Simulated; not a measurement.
# Electron bands of NaF

Villiaumite (NaF) in the cubic space group Fm3̄m; a = 4.620 Å. These bands were computed with PBE (a plane-wave cutoff of 420 eV and 8 × 8 × 8 k-points). Dots are the computed points. Zero is the top of the valence band.

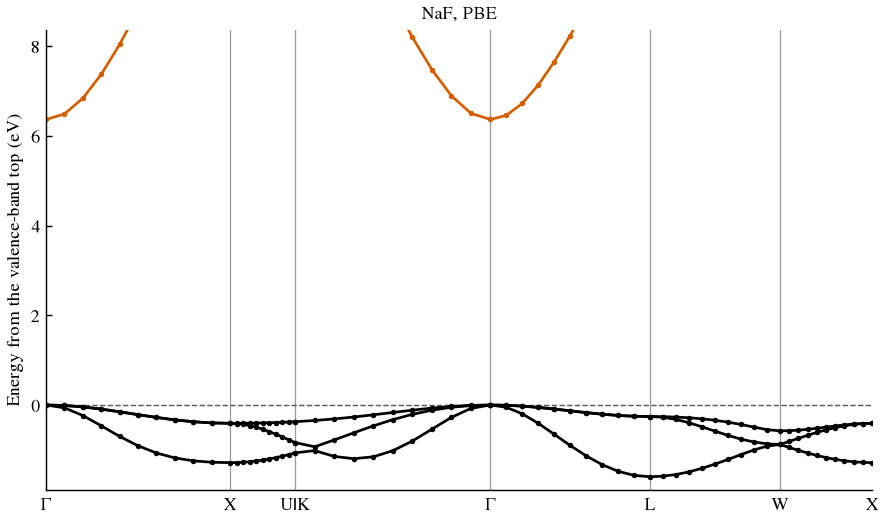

Both band edges lie at Γ on this path. The smallest gap on the path, 6.37 eV, is a vertical one to within 0.01 eV. The uppermost set of filled bands, three in number, spans 1.6 eV on these lines. PBE as a rule gives too small a gap, so the measured one is probably larger.

| point | highest filled (eV) | lowest empty (eV) | difference (eV) |
| --- | --- | --- | --- |
| Γ | 0.00 | 6.37 | 6.37 |
| X | −0.41 | 13.23 | 13.64 |
| U | −0.37 | 12.90 | 13.27 |
| K | −0.37 | 12.90 | 13.27 |
| L | −0.26 | 10.85 | 11.10 |
| W | −0.58 | 13.29 | 13.87 |

Some of these levels lie outside the frame of the plot.

Run time: 1.2 s on 1 × NVIDIA GB200 (shared by up to 2 runs) with 24 threads of Arm Neoverse V2, shared host (SCF and bands, PBE, NaF, 2 atoms, k-mesh 8×8×8, cutoff 420 eV).
